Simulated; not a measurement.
## Electron–phonon renormalisation of the gap of Rb2Te

Aim: by how much do lattice vibrations shift the gap of Rb2Te at 0 K and on heating? The cell was relaxed beforehand at this level; its volume lies 10.1 % under that of the starting entry.

Program: an electronic-structure code. Level of theory: DFT LDA, scalar-relativistic, plane waves, PAW. Results are calculated unless marked as measured.

### 1. Starting point

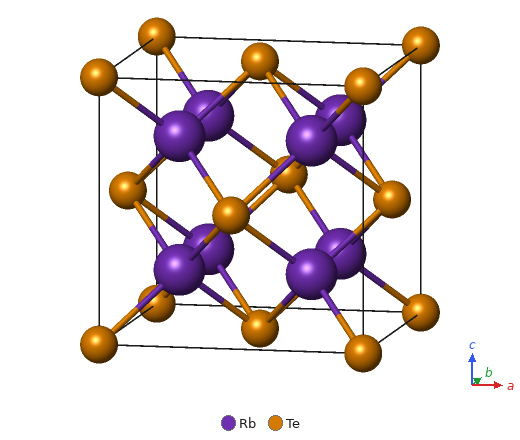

The starting structure, seen slightly off an axis (rubidium purple, tellurium orange). This picture shows the conventional cell, with its axes. Some periodic images of atoms are drawn too.

### 2. Tighter thresholds

The runs that follow take small differences, which need a base closer to rest than an ordinary relaxation gives.

Contents of input.yaml:

```yaml
crystal:
  lattice:
    - [0.0, 4.1347273409, 4.1347273409]
    - [4.1347273409, 0.0, 4.1347273409]
    - [4.1347273409, 4.1347273409, 0.0]
  atoms:
    - { symbol: Rb, position: [0.25, 0.25, 0.25] }
    - { symbol: Rb, position: [0.75, 0.75, 0.75] }
    - { symbol: Te, position: [0.0, 0.0, 0.0] }
kpoints:
  mp_grid: { grid: [6, 6, 6] }
hamiltonian:
  xc: lda
scf:
  occupations: { method: fixed }
output:
  forces: true
  stress: true
  eigenvalues: true
relax:
  adjacent_minimum: "off"
  f_tol: 0.001
  max_steps: 60
  cell: { stress_tol: 0.01 }
```

Started as:

```bash
> dft run input.yaml --threads 16 --pin off --max-ram 61440MiB --backend cuda --events-out ev --progress --plain --runs-dir out --max-vram 78GiB
```

Numbers of over 12 decimals in the logs are rounded to 6 here.

The program printed:

```text
Engine: dft, aarch64-unknown-linux-gnu
Pseudopotentials: kind: paw
Pseudopotential: Rb, paw, valence charge 9, recommended cutoff 420 eV (normal), Rb.paw
Pseudopotential: Te, paw, valence charge 16, recommended cutoff 420 eV (normal), Te.paw
Functional definition: SPW92
  exchange = slater_x
  correlation = pw_c
[...]
Crystal: 3 atoms, lattice volume = 141.374 Å³
Basis set: ecut = 420 eV, 2733 PW (Γ)
Bands: 21, of which v1, the nominal top of the filled ones, is band 17 counted from 1 (16 counted from 0)
Symmetry: 48 space group operations
Space group: Fm-3m (ITA 225), of the structure as read, at distance tolerance 5.2e-5 Å
k-points: 16 of 216
Non-local potential: Rb, projectors of the file, l = 0: 3, l = 1: 2, l = 2: 2
Non-local potential: Te, projectors of the file, l = 0: 2, l = 1: 2, l = 2: 2, l = 3: 2
PAW form: soft (Blöchl's): semilocal exchange-correlation on the pseudo side does not see the compensation charge
PAW frozen core: Rb, regenerated for the run's functional, and the local potential with it (the file was generated under x = pbe(κ = 0.804, μ = 0.219515), c = pbe(β = 0.066725))
PAW frozen core: Te, regenerated for the run's functional, and the local potential with it (the file was generated under x = pbe(κ = 0.804, μ = 0.219515), c = pbe(β = 0.066725))
PAW one-centre angular grid: Rb, 110 points (default); XC on 64 Gauss nodes
PAW one-centre angular grid: Te, 590 points (default); XC on 64 Gauss nodes
Initial density: superposition of atomic densities (neutral atoms: chi_scale 0, normalization atom), corrected by the library's trained network
Initial wavefunctions: pseudopotential atomic-orbital guess
[...]
Functional: x = slater, c = lda
SCF iter   1: F=—  HF=-13171.770742 eV  |F-HF|=—  |Δ(HF+E_count)|=         —  Δρ=3.91e-3  dr2=1.12e-2  ethr=1.77e-3  ⟨swp⟩=5.0  Hψ=1394  notcnv=0  defer=20
preconditioner: auto → Resta (q_TF=auto, 2.152 Å⁻¹)  ε∞=2.5  [insulator: Δε(μ)=1.782 eV  Ē_g=11.507 eV  n_scr=26 (ndim 8)  ℏωp=14.0 eV  f_vac=0.172  ε∞_Penn≈2.5]
SCF iter   2: F=—  HF=-13171.767486 eV  |F-HF|=—  |Δ(HF+E_count)|=   3.26e-3  Δρ=1.97e-3  dr2=3.05e-3  ethr=3.30e-5  ⟨swp⟩=2.4  Hψ=636  notcnv=0  defer=28
[...]
SCF iter   7: F=-13171.767080 eV  HF=-13171.767080 eV  |F-HF|=9.76e-9  |Δ(HF+E_count)|=   1.50e-7  Δρ=1.31e-6  dr2=5.44e-9  ethr=2.94e-10  ⟨swp⟩=9.0  Hψ=1973  notcnv=0
SCF 1 converged in 7 iterations: F = -13171.767080 eV  dr2 = 5.44e-9
  greatest PAW one-centre occupation: 0.999 electrons in one spin orbital (limit 2), on the Te atom at site 2 (counted from 0), in its partial waves of l = 2
relax step   1: F+E_penalty+E_count = -13171.76708010 eV  Δ(F+E_penalty+E_count) = +0.000e0 eV  max|allowed force component| = 2.467e-17 eV/Å  Δτ_max = 0.0000 Å  P = -0.029 GPa  Ω = 141.374 Å³  (7 SCF iters, dr2 threshold 1.00e-7 eV, accepted)
[...]
Crystal: 3 atoms, lattice volume = 141.243 Å³
[...]
iter 1 solved again at ethr=2.27e-9 eV; its pass at ethr=3.10e-3 eV (dr2=7.73e-7 eV) is discarded
SCF iter   1: F=—  HF=-13171.767105 eV  |F-HF|=—  |Δ(HF+E_count)|=         —  Δρ=1.60e-5  dr2=5.78e-7  ethr=2.27e-9  ⟨swp⟩=3.2  Hψ=1664  notcnv=0
preconditioner: auto → Resta (q_TF=auto, 2.152 Å⁻¹)  ε∞=2.5  [insulator: Δε(μ)=1.805 eV  Ē_g=11.504 eV  n_scr=26 (ndim 8)  ℏωp=14.0 eV  f_vac=0.156  ε∞_Penn≈2.5]
SCF iter   2: F=—  HF=-13171.767105 eV  |F-HF|=—  |Δ(HF+E_count)|=   1.45e-7  Δρ=6.78e-6  dr2=9.09e-8  ethr=1.70e-9  ⟨swp⟩=2.0  Hψ=400  notcnv=0
[...]
SCF iter   4: F=-13171.767105 eV  HF=-13171.767105 eV  |F-HF|=6.15e-10  |Δ(HF+E_count)|=   1.39e-8  Δρ=5.65e-7  dr2=9.28e-10  ethr=6.00e-12  ⟨swp⟩=6.5  Hψ=2008  notcnv=0
SCF 2 converged in 4 iterations: F = -13171.767105 eV  dr2 = 9.28e-10
relax step   2: F+E_penalty+E_count = -13171.76710475 eV  Δ(F+E_penalty+E_count) = -2.465e-5 eV  max|allowed force component| = 1.110e-16 eV/Å  Δτ_max = 0.0000 Å  P = -0.015 GPa  Ω = 141.243 Å³  energy of the carried Pulay correction = +7.010e-6 eV  (4 SCF iters, dr2 threshold 2.04e-9 eV, accepted)
[...]
Crystal: 3 atoms, lattice volume = 141.106 Å³
[...]
iter 1 solved again at ethr=2.76e-9 eV; its pass at ethr=3.10e-3 eV (dr2=9.40e-7 eV) is discarded
[...]
SCF iter   5: F=-13171.767118 eV  HF=-13171.767118 eV  |F-HF|=1.27e-10  |Δ(HF+E_count)|=  9.53e-10  Δρ=2.11e-7  dr2=8.84e-11  ethr=1.58e-12  ⟨swp⟩=7.9  Hψ=1893  notcnv=0
SCF 3 converged in 5 iterations: F = -13171.767118 eV  dr2 = 8.84e-11
relax step   3: F+E_penalty+E_count = -13171.76711840 eV  Δ(F+E_penalty+E_count) = -1.366e-5 eV  max|allowed force component| = 1.449e-16 eV/Å  Δτ_max = 0.0000 Å  P = +0.000 GPa  Ω = 141.106 Å³  energy of the carried Pulay correction = +1.438e-5 eV  (5 SCF iters, dr2 threshold 5.36e-10 eV, accepted)
[...]
iter 1 solved again at ethr=1.08e-7 eV; its pass at ethr=3.10e-3 eV (dr2=3.68e-5 eV) is discarded
SCF iter   1: F=—  HF=-13171.767221 eV  |F-HF|=—  |Δ(HF+E_count)|=         —  Δρ=1.32e-6  dr2=7.86e-10  ethr=1.08e-7  ⟨swp⟩=4.2  Hψ=2589  notcnv=0  defer=30
eigensolver tolerance schedule: the retry pair's looser diagonalisation over-reported the residual by 46822.59 of it (diagonalisation noise at an unbounded share of the residual, at the tolerance the schedule requests for it); recorded, not acted on — ethr = c·dr2/N_el stays at c = 1.0e-1
[...]
SCF iter   2: F=—  HF=-13171.767103 eV  |F-HF|=—  |Δ(HF+E_count)|=   1.18e-4  Δρ=6.42e-7  dr2=1.81e-10  ethr=2.31e-12  ⟨swp⟩=4.2  Hψ=1075  notcnv=0  defer=22
SCF iter   3: F=—  HF=-13171.767103 eV  |F-HF|=—  |Δ(HF+E_count)|=  3.46e-11  Δρ=2.46e-7  dr2=2.95e-11  ethr=1.00e-12  ⟨swp⟩=2.2  Hψ=612  notcnv=0  defer=22
SCF iter   4: F=—  HF=-13171.767103 eV  |F-HF|=—  |Δ(HF+E_count)|=  4.18e-11  Δρ=4.49e-8  dr2=3.93e-12  ethr=1.00e-12  ⟨swp⟩=1.0  Hψ=336  notcnv=0  defer=22
SCF iter   5: F=-13171.767103 eV  HF=-13171.767103 eV  |F-HF|=0.00e0  |Δ(HF+E_count)|=  1.09e-11  Δρ=1.54e-8  dr2=7.23e-13  ethr=1.00e-12  ⟨swp⟩=11.2  Hψ=2213  notcnv=0
SCF 4 converged in 5 iterations: F = -13171.767103 eV  dr2 = 7.23e-13
relax step   4: F+E_penalty+E_count = -13171.76710269 eV  Δ(F+E_penalty+E_count) = +1.571e-5 eV  max|allowed force component| = 1.419e-16 eV/Å  Δτ_max = 0.0000 Å  P = -0.000 GPa  Ω = 141.106 Å³  stress off target by 1.91e-5 GPa  SCF on the basis re-selected at this cell (its energy is not comparable with the rows above)  (5 SCF iters)
basis re-selected at this cell: Δ(F+E_penalty+E_count) = +1.571e-5 eV, ΔP = -0.000 GPa vs the last step (what re-selecting the basis moved, of the pressure what is left beyond the Pulay correction that the steps carried, after the strain that the cell walked since its last selection, with what the two solves' SCF thresholds leave and, on support functions, any second-order correction that the steps lacked; it is no m [...]
SCF converged after 5 iterations
Free energy (F): -13171.767103 eV
Harris-Foulkes:  -13171.767103 eV  (|F-HF|=0.00e0)
Internal energy: -13171.767103 eV  (E = F + TS)
E sigma→0 (E₀):  -13171.767103 eV
Fermi energy:    3.229961 eV
--- Per-component energies (eV) ---
  E_band       = -480.889624
  E_kinetic    = 569.232193
  E_local      = -2994.282927  (includes V_loc(G=0)·N_el)
  E_nonlocal   = 50.917845
  E_hartree    = 1367.820585
  E_xc         = -382.810263
  E_vxc        = -378.761229  (∫ρ·V_xc dr)
  E_paw        = -9558.004769  (= ΣΔE_a)
  E_vpaw       = -463.636490  (= ΣTr[D̂ρ^β])
  E_aug_tail   = -0.000181  (compensation charges beyond the density's cutoff)
  E_ewald      = -2225.860765
  E_core_change = 1.221180  (= ΣΔE_core)
  E_smearing   = -0.000000  (= −TS)
  E_closure    = -0.000000  (closes the sum)
  Σ components = -13171.767103   (vs F -13171.767103, Δ=0.00e0)
--- Forces (eV/Å), atoms counted from 1 ---
  atom   1  Rb     0.00000000     0.00000000     0.00000000
  atom   2  Rb    -0.00000000    -0.00000000    -0.00000000
  atom   3  Te     0.00000000     0.00000000    -0.00000000
  max |Σ_I F_I| component: 4.63e-17 eV/Å
--- Stress (GPa, compression-positive) ---
       -0.000019      -0.000000      -0.000000
       -0.000000      -0.000019       0.000000
       -0.000000       0.000000      -0.000019
  P = ⅓ Tr σ = -0.0000 GPa (-0.000 kbar)
--- Band table (eV; the first three rows and the last of 16) ---
  k-point 0: bands = [... 13 lower, -5.5185, 2.9114, 2.9114, 2.9114, 5.0369, 7.4449, 7.4449, 9.7225]
  k-point 1: bands = [... 13 lower, -5.4253, 2.7334, 2.9565, 2.9565, 5.5937, 7.5073, 7.5073, 9.0397]
  k-point 2: bands = [... 13 lower, -5.2661, 2.5643, 3.0493, 3.0493, 6.5316, 7.7040, 7.7040, 8.0566]
  k-point 15: bands = [... 13 lower, -5.1408, 2.5101, 2.9744, 3.2227, 6.1509, 7.4431, 8.1975, 8.8244]
--- Relaxed structure (3 steps of the walk, 3 accepted, 1 SCFs on fresh bases) ---
  F+E_penalty+E_count = -13171.76710269 eV   max|allowed force component| = 1.419e-16 eV/Å   (the final SCF, on the basis selected at the relaxed cell)
  cell:  # Å, volume = 141.1060 Å³
    - [0, 4.132110, 4.132110]
    - [4.132110, 0, 4.132110]
    - [4.132110, 4.132110, 0]
  atoms:
    - { symbol: Rb, position: [0.25, 0.25, 0.25] }
    - { symbol: Rb, position: [0.75, 0.75, 0.75] }
    - { symbol: Te, position: [0, 0, 0] }
```

It took 2.5 s on 1 × NVIDIA GB200 with 16 threads of Arm Neoverse V2, shared host; peak memory 1 GiB.

Little changed from the start: no atom moved by 0.005 Å and no cell edge by 0.1 %.

Numbers from this step:

```
free energy                         : -13171.7671 eV
pressure                            : -1.91e-5 GPa
energy per atom                     : -4390.5890 eV
volume per atom                     : 47.04 Å³/atom
VBM k                               : 0, -0.5, -0.5
CBM k                               : 0, 0, 0
gap on the ground-state mesh        : 1.807 eV
direct gap on the ground-state mesh : 2.125 eV
```

### 3. Effective masses

Central differences along 13 directions give the curvature at each extremum. Two step lengths are used, which the caption names.

Contents of input.yaml:

```yaml
crystal:
  lattice:
    - [0.0, 4.1321096067, 4.1321096067]
    - [4.1321096067, 0.0, 4.1321096067]
    - [4.1321096067, 4.1321096067, 0.0]
  atoms:
    - { symbol: Rb, position: [0.25, 0.25, 0.25] }
    - { symbol: Rb, position: [0.75, 0.75, 0.75] }
    - { symbol: Te, position: [0.0, 0.0, 0.0] }
kpoints:
  mp_grid: { grid: [6, 6, 6] }
hamiltonian:
  xc: lda
scf:
  occupations: { method: gaussian, width: 0.01 }
  n_extra_bands: 9
output:
  eigenvalues: true
  eigenstates:
    kpoints:
      - [0.0, 0.0, 0.0]
      - [0.0, 0.005261165, 0.005261165]
      - [0.005261165, 0.0, 0.005261165]
      - [0.005261165, 0.005261165, 0.0]
      - [0.003720206, 0.003720206, 0.007440411]
      - [-0.003720206, 0.003720206, 0.0]
      - [0.003720206, 0.007440411, 0.003720206]
      - [-0.003720206, 0.0, 0.003720206]
      [... 151 more points cut here ...]
checkpoint:
  read: start.run
  write: ck
  compress: false
  write_wavefunctions: false
  write_every: 100000
```

The program printed:

```text
[...]
device memory: the entry about to start is reckoned to put 1.4 GiB on a device that reports 182.5 GiB free (of which the cap on the GPU budget leaves the run 78.0 GiB)
GPU FFT provider: cuFFT
GPU libraries: cuBLAS 13.8.1, cuFFT 12.4.0, cuSOLVER 12.3.2
GPU matrix products: emulated (plane waves: as basis.precision tells), large ones in fixed point in workspaces of 1.00 GiB
Crystal: 3 atoms, lattice volume = 141.106 Å³
Basis set: ecut = 420 eV, 2733 PW (Γ)
Bands: 26, of which v1, the nominal top of the filled ones, is band 17 counted from 1 (16 counted from 0)
Symmetry: 48 space group operations
[...]
k-points: 16 of 216
[...]
GPU buffer pool allocated for 64000 grid points (all kernels)
GPU transforms: local potential and band sums: pruned to the plane-wave sphere, on 40×40×40
[...]
SCF iter   2: F=-13171.767103 eV  HF=-13171.767103 eV  |F-HF|=1.11e-10  |Δ(HF+E_count)|=   3.38e-8  Δρ=2.51e-7  dr2=1.50e-10  ethr=1.00e-12  ⟨swp⟩=7.4  Hψ=2097  notcnv=0
SCF 1 converged in 2 iterations: F = -13171.767103 eV  dr2 = 1.50e-10
[...]
NSCF: frozen V_eff on 159 k-points, pencils in batches of 32, up to order 120
SCF converged after 2 iterations
Free energy (F): -13171.767103 eV
[...]
Internal energy: -13171.767103 eV  (E = F + TS)
E sigma→0 (E₀):  -13171.767103 eV
Fermi energy:    4.133457 eV
[...]
--- Band table (eV; the first three rows and the last of 16) ---
  k-point 0: bands = [... 13 lower, -5.5185, 2.9114, 2.9114, 2.9114, 5.0369, 7.4449, 7.4449, 9.7225, ... 5 higher]
  k-point 1: bands = [... 13 lower, -5.4253, 2.7334, 2.9565, 2.9565, 5.5937, 7.5073, 7.5073, 9.0397, ... 5 higher]
  k-point 2: bands = [... 13 lower, -5.2661, 2.5643, 3.0493, 3.0493, 6.5316, 7.7040, 7.7040, 8.0566, ... 5 higher]
  k-point 15: bands = [... 13 lower, -5.1408, 2.5101, 2.9744, 3.2227, 6.1509, 7.4431, 8.1975, 8.8244, ... 5 higher]
```

The job ended after 1.3 s (1 × NVIDIA GB200 with 16 threads; peak memory 1 GiB; 2.6 s of CPU time).

Numbers from this step:

| Quantity | Value |
| --- | --- |
| gap | 1.807 eV |
| least direct gap at the extrema | 2.125 eV |

Principal masses from central differences at 0.008 and 0.03 1/Å; none where several bands meet, where no mass tensor could be fitted or where the gap at the point is too small for a parabola. Band extrema:

```
      band          point  k1    k2    k3  valleys in the zone  degeneracy  E - E_VBM (eV)  direct gap there (eV)  m1 (m_e)  m2 (m_e)  m3 (m_e)  DOS mass of one valley (m_e)  conductivity mass (m_e)  non-parabolicity (1/eV)
conduction        (0,0,0)   0     0     0                    1           1           1.807                  2.125     0.277     0.277     0.277                         0.277                    0.277                        -
conduction  (0,-0.5,-0.5)   0  -0.5  -0.5                    3           1           2.805                  2.805     0.623      1.57      1.57                          1.16                     1.04                        -
   valence  (0,-0.5,-0.5)   0  -0.5  -0.5                    3           2               0                  2.805         -         -         -                             -                        -                        -
```

Cartesian directions of the cell. Directional masses, by row:

```
      band          point  branch from the edge  offset from the edge (eV)  m along 100 (m_e)  m along 010 (m_e)  m along 001 (m_e)  m along 110 (m_e)  m along 101 (m_e)  m along 011 (m_e)  m along 111 (m_e)
conduction        (0,0,0)                     1                          0              0.277              0.277              0.277              0.277              0.277              0.277              0.277
conduction  (0,-0.5,-0.5)                     1                          0              0.623               1.58               1.58              0.892              0.892               1.57               1.04
   valence  (0,-0.5,-0.5)                     1                          0               2.95                 23                 23               5.22               5.22               7.69               5.01
   valence  (0,-0.5,-0.5)                     2                          0               2.95              0.837              0.837               1.31               1.31              0.903               1.18
```

The refined gap is 1.807 eV, within a few meV of the value on the ground-state mesh. Spin–orbit coupling is left out, and with these heavy atoms it can move the edges and change the masses.

[end of part 1 of 4]

[Launcher and loader lines and one remark on files are left out of these logs.]

[Logs are printed without paths, hosts, clocks, repeated set-up lines and the standing remarks that a program may print on its own settings, such as how far it seeks lower states.]

[Hosts, paths, dates, database ids (printed as entryN), source tags and the programs' standing remarks are cut or masked in the printed files.]
